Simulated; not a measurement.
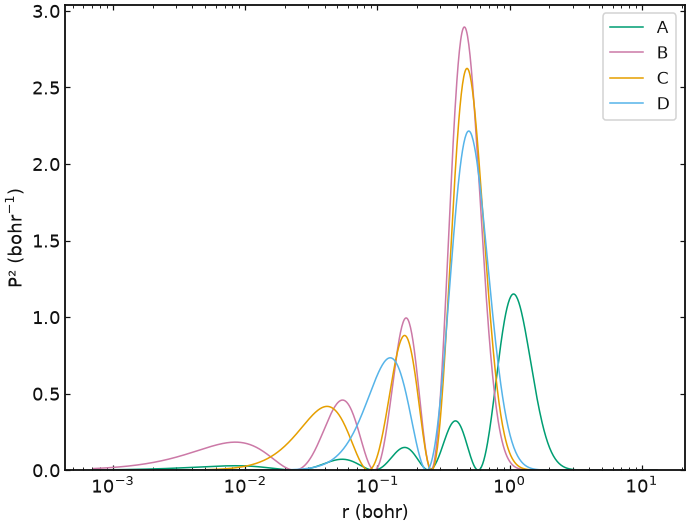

A free Yb atom in the configuration [Xe] 4f14 6s2. Method: scalar-relativistic Kohn-Sham, PBE, spin-unpolarised, spherical densities, point nucleus; computed with the in-house radial solver.

The plot shows the radial probability densities P² of 5s, 4p, 4s and 4d.

### Which curve belongs to which orbital?

A is 5s; B is 4s; C is 4p; D is 4d. 4s: outer maximum at 0.455 bohr, ⟨r⟩ = 0.488 bohr, 3 nodes, eigenvalue −460.1 eV; 4p: outer maximum at 0.476 bohr, ⟨r⟩ = 0.518 bohr, 2 nodes, eigenvalue −338.3 eV; 4d: outer maximum at 0.491 bohr, ⟨r⟩ = 0.560 bohr, 1 node, eigenvalue −177.9 eV; 5s: outer maximum at 1.07 bohr, ⟨r⟩ = 1.21 bohr, 4 nodes, eigenvalue −54.9 eV.

Timing: the run behind this took 0.48 s of wall time on one thread (processor not recorded).
